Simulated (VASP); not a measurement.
## Run report: TiAl, single-point calculation at one volume of an equation of state

System: TiAl (P4/mmm, 2 atoms in the cell).
Method: Kohn-Sham DFT of a periodic cell, PBEsol, VASP PAW PBE potentials, recommended, no spin polarisation (VASP 6.6.1).

The structure derives from an entry of the Crystallography Open Database.

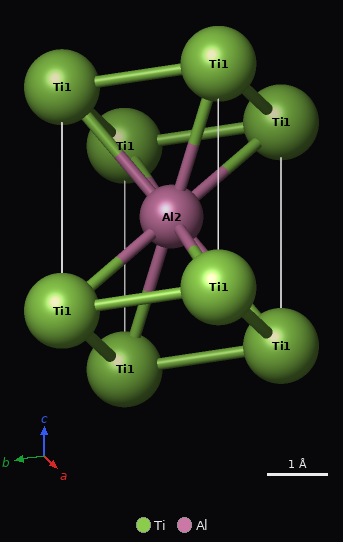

*The input geometry (ball-and-stick view of the cell of the calculation, seen at an oblique angle; atoms are numbered from 1 in the order of the input). An atom can appear more than once, as a periodic image.*

Near neighbours in the periodic cell (some may lie outside the picture): Ti has 8 Al at 2.84 Å and 4 Ti at 2.82 Å; Al has 4 Al at 2.82 Å and 8 Ti at 2.84 Å.

### INCAR
```
SYSTEM = TiAl
PREC     = Accurate       ! precision mode
ENCUT    = 520            ! plane-wave cutoff, eV
EDIFF    = 1E-6           ! SCF threshold, eV
ISMEAR   = -1             ! smearing method
SIGMA    = 0.05           ! smearing width, eV
LREAL    = .FALSE.        ! projectors in reciprocal space
LASPH    = .TRUE.         ! aspherical terms in the spheres
NELM     = 100            ! most SCF steps
ALGO     = Normal         ! electronic algorithm
ISIF     = 2              ! what is computed and relaxed
LWAVE    = .FALSE.        ! write WAVECAR
LCHARG   = .FALSE.        ! write CHGCAR
GGA      = PS             ! functional
```

### KPOINTS
```
Automatic mesh
0
G
  8 8 6
  0 0 0
```

### POSCAR
```
TiAl                                    
1.0
    2.8233756717      0.0000000000      0.0000000000
    0.0000000000      2.8233756717      0.0000000000
    0.0000000000      0.0000000000      4.0400566073
  Ti              Al            
     1     1
Direct
     0.0000000000000000    0.0000000000000000    0.0000000000000000
     0.5000000000000000    0.5000000000000000    0.5000000000000000
```

Hardware: 1 thread of Intel Xeon (Sapphire Rapids), 256 GiB of memory available, shared host.

Command:
```bash
cat potpaw_PBE.64/Ti_sv/POTCAR potpaw_PBE.64/Al/POTCAR > POTCAR
mpirun -np 1 vasp_std > vasp.out
```

### OSZICAR
```
N       E                     dE             d eps       ncg     rms          rms(c)
DAV:   1     0.911547859340E+02    0.91155E+02   -0.74725E+03  1320   0.140E+03
DAV:   2    -0.898265035618E+01   -0.10014E+03   -0.97734E+02  1320   0.337E+02
DAV:   3    -0.147541875222E+02   -0.57715E+01   -0.54795E+01  2140   0.791E+01
DAV:   4    -0.149567469985E+02   -0.20256E+00   -0.19973E+00  1685   0.124E+01
DAV:   5    -0.149652638516E+02   -0.85169E-02   -0.84861E-02  1935   0.225E+00    0.101E+01
DAV:   6    -0.134119208657E+02    0.15533E+01   -0.12882E+01  1662   0.396E+01    0.342E+00
DAV:   7    -0.132654200258E+02    0.14650E+00   -0.12893E+00  1546   0.118E+01    0.190E+00
DAV:   8    -0.132492191753E+02    0.16201E-01   -0.15513E-01  1495   0.449E+00    0.556E-01
DAV:   9    -0.132475973418E+02    0.16218E-02   -0.36296E-02  1638   0.252E+00    0.211E-01
DAV:  10    -0.132474303655E+02    0.16698E-03   -0.19845E-03  1599   0.503E-01    0.702E-02
DAV:  11    -0.132474302935E+02    0.71975E-07   -0.88037E-04  1808   0.317E-01    0.513E-02
DAV:  12    -0.132474208627E+02    0.94308E-05   -0.80873E-05  1611   0.989E-02    0.107E-02
DAV:  13    -0.132474206292E+02    0.23356E-06   -0.16187E-06  1412   0.132E-02
   1 F= -.13247421E+02 E0= -.13238234E+02  d E =-.183739E-01
```

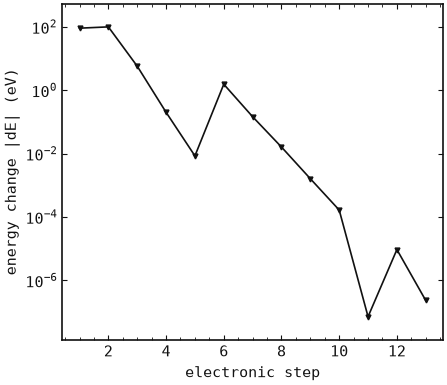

*Convergence of the self-consistent field: energy change |dE| against the electronic step.*

It takes 13 electronic steps. The density is held fixed in the first few steps, and dE rises again when its update begins.

### Parts of OUTCAR
```
SYSTEM = TiAl
   PREC = Accurate
   ENCUT = 520
   EDIFF = 1E-6
   ISMEAR = -1
   LREAL = .FALSE.
   LASPH = .TRUE.
   NELM = 100
   ISIF = 2
   GGA = PS

 ion  position               nearest neighbor table
   1  0.000  0.000  0.000-   2 2.84   2 2.84   2 2.84   2 2.84   2 2.84   2 2.84   2 2.84   2 2.84

   2  0.500  0.500  0.500-   1 2.84   1 2.84   1 2.84   1 2.84   1 2.84   1 2.84   1 2.84   1 2.84

  LATTYP: Found a simple tetragonal cell.
 ALAT       =     2.8233756717
 C/A-ratio  =     1.4309312954

  Lattice vectors:

 A1 = (   2.8233756717,   0.0000000000,   0.0000000000)
 A2 = (   0.0000000000,   2.8233756717,   0.0000000000)
 A3 = (   0.0000000000,   0.0000000000,   4.0400566073)

Analysis of symmetry for initial positions (statically):
=====================================================================
 Subroutine PRICEL returns:
 Original cell was already a primitive cell.

 Routine SETGRP: Setting up the symmetry group for a
 simple tetragonal supercell.

 Subroutine GETGRP returns: Found 16 space group operations
 (whereof 16 operations were pure point group operations)
 out of a pool of 16 trial point group operations.

The static configuration has the point symmetry D_4h.

Analysis of symmetry for dynamics (positions and initial velocities):
=====================================================================
 Subroutine PRICEL returns:
 Original cell was already a primitive cell.

 Routine SETGRP: Setting up the symmetry group for a
 simple tetragonal supercell.

 Subroutine GETGRP returns: Found 16 space group operations
 (whereof 16 operations were pure point group operations)
 out of a pool of 16 trial point group operations.

The dynamic configuration has the point symmetry D_4h.

 Subroutine INISYM returns: Found 16 space group operations
 (whereof 16 operations are pure point group operations),
 and found     1 'primitive' translations

----------------------------------------------------------------------------------------

                                     Primitive cell

  volume of cell :      32.2051

  direct lattice vectors                    reciprocal lattice vectors
     2.823375672  0.000000000  0.000000000     0.354185952  0.000000000  0.000000000
     0.000000000  2.823375672  0.000000000     0.000000000  0.354185952  0.000000000
     0.000000000  0.000000000  4.040056607     0.000000000  0.000000000  0.247521284

  length of vectors
     2.823375672  2.823375672  4.040056607     0.354185952  0.354185952  0.247521284

  position of ions in fractional coordinates (direct lattice)
     0.000000000  0.000000000  0.000000000
     0.500000000  0.500000000  0.500000000

  ion indices of the primitive-cell ions
   primitive index   ion index
                 1           1
                 2           2

----------------------------------------------------------------------------------------

 KPOINTS: Automatic mesh

Automatic generation of k-mesh.
 Grid dimensions read from file:
 generate k-points for:    8    8    6

 Generating k-lattice:

  Cartesian coordinates                     Fractional coordinates (reciprocal lattice)
     0.044273244  0.000000000  0.000000000     0.125000000  0.000000000  0.000000000
     0.000000000  0.044273244  0.000000000     0.000000000  0.125000000  0.000000000
     0.000000000  0.000000000  0.041253547     0.000000000  0.000000000  0.166666667

  Length of vectors
     0.044273244  0.044273244  0.041253547

  Shift w.r.t. Gamma in fractional coordinates (k-lattice)
     0.000000000  0.000000000  0.000000000

 Subroutine IBZKPT returns following result:
 ===========================================

 Found     60 irreducible k-points:

 Following reciprocal coordinates:
            Coordinates               Weight
  0.000000  0.000000  0.000000      1.000000
  0.125000  0.000000  0.000000      4.000000
  0.250000  0.000000  0.000000      4.000000
  0.375000  0.000000  0.000000      4.000000
  0.500000  0.000000  0.000000      2.000000
  0.125000  0.125000  0.000000      4.000000
  0.250000  0.125000  0.000000      8.000000
  0.375000  0.125000  0.000000      8.000000
  0.500000  0.125000  0.000000      4.000000
  0.250000  0.250000  0.000000      4.000000
  0.375000  0.250000  0.000000      8.000000
  0.500000  0.250000  0.000000      4.000000
  0.375000  0.375000  0.000000      4.000000
  0.500000  0.375000  0.000000      4.000000
  0.500000  0.500000  0.000000      1.000000
  0.000000  0.000000  0.166667      2.000000
  0.125000  0.000000  0.166667      8.000000
  0.250000  0.000000  0.166667      8.000000
  0.375000  0.000000  0.166667      8.000000
  0.500000  0.000000  0.166667      4.000000
  0.125000  0.125000  0.166667      8.000000
  0.250000  0.125000  0.166667     16.000000
  0.375000  0.125000  0.166667     16.000000
  0.500000  0.125000  0.166667      8.000000
 [... further k-points ...]
   k-points           NKPTS =     60   k-points in BZ     NKDIM =     60   number of bands    NBANDS=     11
   number of dos      NEDOS =    301   number of ions     NIONS =      2
   total plane-waves  NPLWV =  17280
   dimension x,y,z NGX =    24 NGY =   24 NGZ =   30
   dimension x,y,z NGXF=    48 NGYF=   48 NGZF=   60
   ions per type =               1   1
   NGX,Y,Z   is equivalent  to a cutoff of  14.13, 14.13, 12.34 a.u.
   NGXF,Y,Z  is equivalent  to a cutoff of  28.26, 28.26, 24.69 a.u.
 SYSTEM =  TiAl
   PREC   = accura    normal or accurate (medium, high low for compatibility)
   ISTART =      0    job   : 0-new  1-cont  2-samecut
   ICHARG =      2    charge: 1-file 2-atom 10-const
   ISPIN  =      1    spin polarized calculation?
   LNONCOLLINEAR =      F non collinear calculations
   LSORBIT =      F    spin-orbit coupling
   LASPH  =      T    aspherical Exc in radial PAW
   ENCUT  =  520.0 eV  38.22 Ry    6.18 a.u.   5.25  5.25  7.51*2*pi/ulx,y,z
   NELM   =    100;   NELMIN=  2; NELMDL= -5     # of ELM steps
   EDIFF  = 0.1E-05   stopping-criterion for ELM
   LREAL  =      F    real-space projection
   EDIFFG = 0.1E-04   stopping-criterion for IOM
   NSW    =      0    number of steps for IOM
   IBRION =     -1    ionic relax: 0-MD 1-quasi-New 2-CG
   NFREE  =      0    steps in history (QN), initial steepest desc. (CG)
   ISIF   =      2    stress and relaxation
   ISYM   =      2    0-nonsym 1-usesym 2-fastsym
   POTIM  = 0.5000    time-step for ionic-motion
   TEBEG  =    0.0;   TEEND  =   0.0 temperature during run
   PSTRESS=    0.0 pullay stress
   NELECT =      15.0000    total number of electrons
   NUPDOWN=      -1.0000    fix difference up-down
   EMIN   =  10.00;   EMAX   =-10.00  energy-range for DOS
   EFERMI =   0.00;   METHOD = LEGACY
   ISMEAR =    -1;   SIGMA  =   0.05  broadening in eV -4-tet -1-fermi 0-gaus
   EFERMI_NEDOS =   21; number of points for ismear=-14 and -15
   IALGO  =     38    algorithm
   IMIX   =      4    mixing-type and parameters
     AMIX     =   0.40;   BMIX     =  1.00
     AMIX_MAG =   1.60;   BMIX_MAG =  1.00
  volume/ion in A,a.u.               =      16.10       108.67
  Fermi-wavevector in a.u.,A,eV,Ry     =   1.269006  2.398074 21.910497  1.610376
  Thomas-Fermi vector in A             =   2.402070
   LORBIT       =      0    0 simple, 1 ext, 2 COOP (PROOUT), +10 PAW based schemes
   GGA     = PS    functional components
   LHFCALC =     F    Hartree Fock is set to
   AEXX    =    0.0000 exact exchange contribution
   IVDW    =     0    specifies the selected vdW correction
   LEPSILON=     F    determine dielectric tensor
   LRPA    =     F    only Hartree local field effects (RPA)
 non-spin polarized calculation
  energy-cutoff  :      520.00
  volume of cell :       32.21
 maximum number of plane-waves:       888
 NGX is ok and might be reduce to    24
   NGX = 11   NGY = 11   NGZ = 15

 number of electron      14.9999998 magnetization

 Free energy of the ion-electron system (eV)
  ---------------------------------------------------
  ext. energy  EPLUGINS =         0.00000000
  ---------------------------------------------------
  free energy    TOTEN  =       -13.24742063 eV

  energy without entropy =      -13.22904676  energy(sigma->0) =      -13.23823369

 E-fermi :   8.2648     XC(G=0): -11.1724     alpha+bet :-16.3444

 val. band max:        8.2197844609   @ k =   0.1250   0.0000   0.1667
 cond. band min:       8.2845741002   @ k =   0.3750   0.1250   0.3333
 fundamental gap:      0.0647896393
 Fermi energy:         8.2648244089

 k-point     1 :       0.0000    0.0000    0.0000
  band No.  band energies     occupation
      1     -48.0974      2.00000
      2     -24.5790      2.00000
      3     -24.1574      2.00000
      4     -24.1574      2.00000
      5      -0.7402      2.00000
      6       6.4184      2.00000
      7       7.4349      2.00000
      8       8.0430      1.97658
      9      10.4502      0.00000
     10      10.4502      0.00000
     11      11.5611      0.00000

 k-point     2 :       0.1250    0.0000    0.0000
  band No.  band energies     occupation
      1     -48.0888      2.00000
      2     -24.5705      2.00000
      3     -24.2299      2.00000
      4     -24.1512      2.00000
      5      -0.4329      2.00000
      6       6.6576      2.00000
      7       7.5339      2.00000
      8       7.7647      1.99991
      9      10.5008      0.00000
     10      10.8033      0.00000
     11      11.2737      0.00000

 k-point     3 :       0.2500    0.0000    0.0000
  band No.  band energies     occupation
      1     -48.0678      2.00000
      2     -24.5498      2.00000
      3     -24.4024      2.00000
      4     -24.1362      2.00000
      5       0.4642      2.00000
      6       7.1248      2.00000
      7       7.2247      2.00000
      8       7.4575      2.00000
      9      10.6260      0.00000
     10      10.6790      0.00000
     11      11.6481      0.00000

 k-point     4 :       0.3750    0.0000    0.0000
  band No.  band energies     occupation
      1     -48.0468      2.00000
      2     -24.5713      2.00000
      3     -24.5289      2.00000
      4     -24.1210      2.00000
      5       1.8904      2.00000
      6       5.8206      2.00000
      7       6.7783      2.00000
      8       7.8070      1.99979
      9      10.1748      0.00000
     10      10.7555      0.00000
     11      11.9796      0.00000

 k-point     5 :       0.5000    0.0000    0.0000
  band No.  band energies     occupation
      1     -48.0380      2.00000
      2     -24.6402      2.00000
      3     -24.5203      2.00000
      4     -24.1147      2.00000
      5       3.7468      2.00000
      6       3.7555      2.00000
      7       6.6099      2.00000
      8       8.0312      1.98149
      9       9.9845      0.00000
     10      10.8105      0.00000
     11      12.6671      0.00000

 [... the levels of 18 k-points are left out ...]

 k-point    24 :       0.5000    0.1250    0.1667
  band No.  band energies     occupation
      1     -48.0296      2.00000
      2     -24.6295      2.00000
      3     -24.5157      2.00000
      4     -24.1829      2.00000
      5       3.8413      2.00000
      6       4.3137      2.00000
      7       6.7983      2.00000
      8       8.3093      0.58280
      9       9.6485      0.00000
     10       9.9583      0.00000
     11      12.0633      0.00000

 [... further k-points ...]

------------------------ aborting loop because EDIFF is reached ----------------------------------------

  FORCE on cell =-STRESS in cart. coord.  units (eV):
  Direction    XX          YY          ZZ          XY          YZ          ZX
  --------------------------------------------------------------------------------------
  -------------------------------------------------------------------------------------
  Total       -0.4604515     -0.4604515     -0.4512860      0.0000000      0.0000000      0.0000000
  in kB      -22.9070795    -22.9070795    -22.4511002      0.0000000      0.0000000      0.0000000
  external PRESSURE =     -22.7550864 kB  Pullay stress =       0.0000000 kB

 VOLUME and BASIS-vectors are now :
 -----------------------------------------------------------------------------
  energy-cutoff  :      520.00
  volume of cell :       32.21
      direct lattice vectors                 reciprocal lattice vectors
     2.823375672  0.000000000  0.000000000     0.354185952  0.000000000  0.000000000
     0.000000000  2.823375672  0.000000000     0.000000000  0.354185952  0.000000000
     0.000000000  0.000000000  4.040056607     0.000000000  0.000000000  0.247521284

 POSITION                                       TOTAL-FORCE (eV/Angst)
 -----------------------------------------------------------------------------------
      0.00000      0.00000      0.00000         0.000000      0.000000      0.000000
      1.41169      1.41169      2.02003         0.000000      0.000000      0.000000
 -----------------------------------------------------------------------------------
    total drift:                                0.000000      0.000000      0.000000

  FREE ENERGIE OF THE ION-ELECTRON SYSTEM (eV)
  ---------------------------------------------------
  free  energy   TOTEN  =       -13.2474206292 eV

  energy  without entropy=      -13.2290467607  energy(sigma->0) =      -13.23823369
```

### CONTCAR
```
TiAl
   1.00000000000000
     2.8233756717000000    0.0000000000000000    0.0000000000000000
     0.0000000000000000    2.8233756717000000    0.0000000000000000
     0.0000000000000000    0.0000000000000000    4.0400566073000004
  Ti              Al
     1     1
Direct
     0.0000000000000000    0.0000000000000000    0.0000000000000000
     0.5000000000000000    0.5000000000000000    0.5000000000000000

  0.00000000E+00  0.00000000E+00  0.00000000E+00
  0.00000000E+00  0.00000000E+00  0.00000000E+00
```

### Key numbers

```json
{"quantity": "outcome", "value": "converged"}
{"quantity": "space group (tolerance 0.01 Å)", "value": "P4/mmm (123)"}
{"quantity": "electrons treated", "value": "15"}
{"quantity": "free energy", "value": "−13.2474 eV"}
{"quantity": "gap on the k-point mesh", "value": "none (metallic)"}
{"quantity": "pressure", "value": "−2.28 GPa"}
{"quantity": "largest force (length of the vector)", "value": "under 0.001 eV/Å"}
{"quantity": "wall time", "value": "10 s"}
{"quantity": "peak memory", "value": "0.16 GiB"}
```
